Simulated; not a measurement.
# BFGaH₆NSi: single points with varied inputs, part 2 of 2

Gaussian basis; the settings change from run to run. Earlier steps stand in the parts before.

## 8. PBE-QIDH/aug-pcseg-2

Options: coordinates scaled by 0.96.

The input, in.yaml:

```yaml
crystal:
  periodic: [false, false, false]
  atoms:
    - {symbol: N, position_ang: [0.718756, 0.888975, 1.538175]}
    - {symbol: Ga, position_ang: [0.339331, 0.048927, 0.052020]}
    - {symbol: Si, position_ang: [-1.933254, -0.281219, -0.261611]}
    - {symbol: B, position_ang: [1.865274, -0.458300, -1.187937]}
    - {symbol: F, position_ang: [2.371929, -1.624074, -1.133058]}
    - {symbol: H, position_ang: [1.610134, 1.106739, 1.839666]}
    - {symbol: H, position_ang: [0.049203, 1.167418, 2.176463]}
    - {symbol: H, position_ang: [-2.384407, 0.336823, -1.471443]}
    - {symbol: H, position_ang: [-2.710479, 0.256522, 0.813208]}
    - {symbol: H, position_ang: [-2.243410, -1.674623, -0.364928]}
    - {symbol: H, position_ang: [2.316943, 0.232810, -2.000544]}
basis:
  gaussian: {orbitals: aug-pcseg-2}
hamiltonian: {xc: {name: PBE-QIDH}}
```

Launch:

```sh
dft run in.yaml --threads 4 --pin off --events-out ev --progress --plain --max-ram 10444MiB
```

Log:

```text
Functional definition: PBE-QIDH
  name "PBE-QIDH"
  cite "Brémond, Sancho-García, Pérez-Jiménez & Adamo, J. Chem. Phys. 141, 031101 (2014) doi:10.1063/1.4890314"
  cite "Perdew, Burke & Ernzerhof, Phys. Rev. Lett. 77, 3865 (1996) doi:10.1103/PhysRevLett.77.3865"
  parameter a = 3^(-1/3)
  parameter c = 1/3
  exchange = (1 - a)*pbe_x + a*exact_x
  correlation = (1 - c)*pbe_c + c*(mp2_os + mp2_ss)
2382 factors; integrals over basis functions are off by at most 1.1e-3 eV
mean field evaluation 1: about -65197.4040 eV, gradient 5.5e1 eV
mean field evaluation 2: about -65197.4883 eV, gradient 5.5e1 eV
mean field evaluation 4: about -65203.1834 eV, gradient 4.4e0 eV
mean field evaluation 8: about -65203.2448 eV, gradient 4.0e-1 eV
mean field evaluation 16: about -65203.2452 eV, gradient 3.1e-4 eV
mean field -65203.24520189 eV, -2396.1750648225 hartree, gradient 5.1e-6 eV, S^2 0.000000; 0 other end points of the search recorded, 0 dependent functions left out
17 core orbitals not correlated: weight in the atoms' cores, before any rotation towards them, 1.000 or more for the frozen orbitals, at most 0.000 for the correlated occupied ones
reference -65203.24522575 eV, -2396.1750656993 hartree; 19, 19 occupied and 349, 349 virtual orbitals, 2382 factors
second order -26.07036763 eV of doubles, -0.00000000 eV of singles
Total energy: -65211.93534829 eV, -2396.4944218124 hartree
```

It took 23 s on 4 threads of Arm Neoverse V2, shared host; peak memory 2.1 GiB.

## 9. PBE-QIDH/aug-cc-pVDZ

Options: a grid of angular degree 47.

The input, in.yaml:

```yaml
crystal:
  periodic: [false, false, false]
  atoms:
    - {symbol: N, position_ang: [0.748704, 0.926016, 1.602265]}
    - {symbol: Ga, position_ang: [0.353470, 0.050966, 0.054187]}
    - {symbol: Si, position_ang: [-2.013806, -0.292936, -0.272512]}
    - {symbol: B, position_ang: [1.942994, -0.477396, -1.237434]}
    - {symbol: F, position_ang: [2.470759, -1.691743, -1.180269]}
    - {symbol: H, position_ang: [1.677223, 1.152853, 1.916318]}
    - {symbol: H, position_ang: [0.051253, 1.216061, 2.267149]}
    - {symbol: H, position_ang: [-2.483757, 0.350858, -1.532753]}
    - {symbol: H, position_ang: [-2.823416, 0.267211, 0.847092]}
    - {symbol: H, position_ang: [-2.336886, -1.744399, -0.380133]}
    - {symbol: H, position_ang: [2.413482, 0.242511, -2.083900]}
basis:
  gaussian: {orbitals: aug-cc-pVDZ, final_grid: {core_spheres: 20, valence_spheres: 16, degree: 47}}
hamiltonian: {xc: {name: PBE-QIDH}}
output: {forces: true}
```

The command is unchanged.

Log:

```text
Functional definition: PBE-QIDH
  name "PBE-QIDH"
  cite "Brémond, Sancho-García, Pérez-Jiménez & Adamo, J. Chem. Phys. 141, 031101 (2014) doi:10.1063/1.4890314"
  cite "Perdew, Burke & Ernzerhof, Phys. Rev. Lett. 77, 3865 (1996) doi:10.1103/PhysRevLett.77.3865"
  parameter a = 3^(-1/3)
  parameter c = 1/3
  exchange = (1 - a)*pbe_x + a*exact_x
  correlation = (1 - c)*pbe_c + c*(mp2_os + mp2_ss)
1857 factors; integrals over basis functions are off by at most 9.4e-4 eV
mean field evaluation 1: about -65194.7352 eV, gradient 5.2e1 eV
mean field evaluation 2: about -65194.8300 eV, gradient 5.2e1 eV
mean field evaluation 4: about -65200.3899 eV, gradient 4.0e0 eV
mean field evaluation 8: about -65200.4449 eV, gradient 4.0e-1 eV
mean field evaluation 16: about -65200.4451 eV, gradient 1.7e-4 eV
mean field -65200.44511495 eV, -2396.0721635253 hartree, gradient 1.7e-6 eV, S^2 0.000000; 0 other end points of the search recorded, 0 dependent functions left out
17 core orbitals not correlated: weight in the atoms' cores, before any rotation towards them, 1.000 or more for the frozen orbitals, at most 0.000 for the correlated occupied ones
reference -65200.44514180 eV, -2396.0721645120 hartree; 19, 19 occupied and 150, 150 virtual orbitals, 1857 factors
second order -20.72590450 eV of doubles, -0.00000000 eV of singles
the calculation of the forces begins
Total energy: -65207.35377663 eV, -2396.3260521593 hartree
Atom 0 at     0.748704     0.926016     1.602265 Å, force     0.018913     0.026950     0.047969 eV/Å
Atom 1 at     0.353470     0.050966     0.054187 Å, force    -0.020983    -0.093930    -0.137934 eV/Å
Atom 2 at    -2.013806    -0.292936    -0.272512 Å, force     0.010346    -0.001107     0.003117 eV/Å
Atom 3 at     1.942994    -0.477396    -1.237434 Å, force    -0.431288     0.872578    -0.004164 eV/Å
Atom 4 at     2.470759    -1.691743    -1.180269 Å, force     0.379446    -0.877304     0.054809 eV/Å
Atom 5 at     1.677223     1.152853     1.916318 Å, force     0.053343     0.022480     0.036895 eV/Å
Atom 6 at     0.051253     1.216061     2.267149 Å, force    -0.025628     0.030015     0.057829 eV/Å
Atom 7 at    -2.483757     0.350858    -1.532753 Å, force    -0.012656     0.033394    -0.060484 eV/Å
Atom 8 at    -2.823416     0.267211     0.847092 Å, force    -0.012260     0.028536     0.052707 eV/Å
Atom 9 at    -2.336886    -1.744399    -0.380133 Å, force    -0.006195    -0.069442    -0.003750 eV/Å
Atom 10 at     2.413482     0.242511    -2.083900 Å, force     0.046964     0.027831    -0.046995 eV/Å
Dipole moment:     0.108974     0.206207     0.129954 e Å
```

Run time: 27 s. Hardware: 4 threads of Arm Neoverse V2, shared host; peak memory 0.74 GiB.

Largest force 0.973 eV/Å, dipole 1.28 D.

## 10. HF/def2-TZVPP

Set apart from the defaults: unrestricted orbitals, coordinates scaled by 0.96.

The input, in.yaml:

```yaml
crystal:
  periodic: [false, false, false]
  atoms:
    - {symbol: N, position_ang: [0.718756, 0.888975, 1.538175]}
    - {symbol: Ga, position_ang: [0.339331, 0.048927, 0.052020]}
    - {symbol: Si, position_ang: [-1.933254, -0.281219, -0.261611]}
    - {symbol: B, position_ang: [1.865274, -0.458300, -1.187937]}
    - {symbol: F, position_ang: [2.371929, -1.624074, -1.133058]}
    - {symbol: H, position_ang: [1.610134, 1.106739, 1.839666]}
    - {symbol: H, position_ang: [0.049203, 1.167418, 2.176463]}
    - {symbol: H, position_ang: [-2.384407, 0.336823, -1.471443]}
    - {symbol: H, position_ang: [-2.710479, 0.256522, 0.813208]}
    - {symbol: H, position_ang: [-2.243410, -1.674623, -0.364928]}
    - {symbol: H, position_ang: [2.316943, 0.232810, -2.000544]}
basis:
  gaussian: {orbitals: def2-TZVPP}
magnetization: {spin_polarized: true, initial_magnetization: 0}
hamiltonian: {xc: {name: HF}}
```

The command is unchanged.

Log:

```text
Functional definition: HF
  name "HF"
  cite "Fock, Z. Phys. 61, 126 (1930) doi:10.1007/BF01340294"
  parent pbe
  exchange = exact_x
  correlation = 0
1773 factors; their error is unknown
mean field evaluation 1: about -65148.5907 eV, gradient 3.2e1 eV
mean field evaluation 2: about -65151.6829 eV, gradient 2.0e1 eV
mean field evaluation 4: about -65153.1912 eV, gradient 8.4e-1 eV
mean field evaluation 8: about -65154.1637 eV, gradient 4.4e-1 eV
mean field -65154.16405083 eV, -2394.3713657894 hartree, gradient 1.5e-5 eV, S^2 0.000000; 0 other end points of the search recorded, 0 dependent functions left out
reference -65154.16405083 eV, -2394.3713657894 hartree; 36, 36 occupied and 231, 231 virtual orbitals, 1773 factors
Total energy: -65154.16405083 eV, -2394.3713657894 hartree
```

Run time: 6.5 s. Hardware: 4 threads of Arm Neoverse V2, shared host; peak memory 1.1 GiB.

⟨S²⟩ 0.000.

## 11. The runs in one table

```tsv
level	charge	multiplicity	geometry	functions	energy (eV)	time
wB97M-V/ANO-RCC-VTZP	0	1	shaken	251	-65766.426	59 s
wPBEh/pcseg-2	0	1	relaxed	251	-65226.613	9.5 s
revPBE0/6-31G	0	3	shaken	81	-65214.296	4.2 s
PBEsol/cc-pVTZ	-1	2	relaxed	251	-65151.798	11 s
B3LYP5/cc-pVTZ-DK	0	1	relaxed	251	-65772.578	26 s
HF/def2-mTZVPP	0	1	relaxed	160	-65154.261	2 s
PBE-QIDH/aug-pcseg-2	0	1	scaled	385	-65211.935	23 s
PBE-QIDH/aug-cc-pVDZ	0	1	relaxed	186	-65207.354	27 s
HF/def2-TZVPP	0	1	scaled	267	-65154.164	6.5 s
```

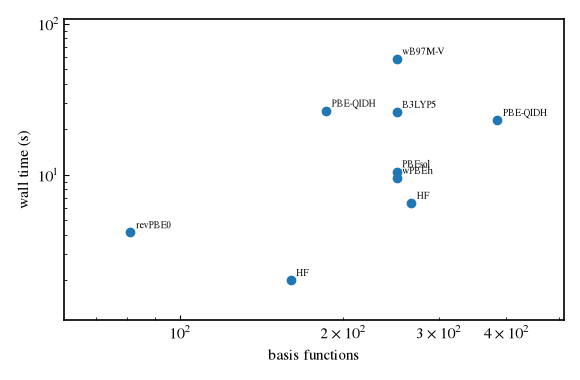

Wall time against the number of basis functions (shared host).

## 12. What came out

What follows sums up all 2 parts.

| quantity | value |
| --- | --- |
| runs | 9 |
| quickest | HF/def2-mTZVPP, 2 s |
| slowest | wB97M-V/ANO-RCC-VTZP, 59 s |
| spread of total energies, same state and geometry | 618.3 eV |
| dipole, same state and geometry | 1.28 to 1.46 D |

wB97M-V/ANO-RCC-VTZP took 29 times as long as HF/def2-mTZVPP. The jobs differ in tasks and options as well as level. The totals spread over 618 eV; they can't be compared across methods or bases. Some of these runs are scalar-relativistic and others not, which shifts the totals of all-electron atoms past neon by several eV an atom and more; core potentials, where a basis has them, take the core out of the total altogether. At the PBE0-D4/def2-TZVP geometry and in the same state, the sound runs without point charges leave forces up to 0.97 eV/Å (PBE-QIDH/aug-cc-pVDZ), against 20.6 eV/Å where the atoms were moved. At that geometry and state the dipole changes by 14 % between the lowest and highest value.
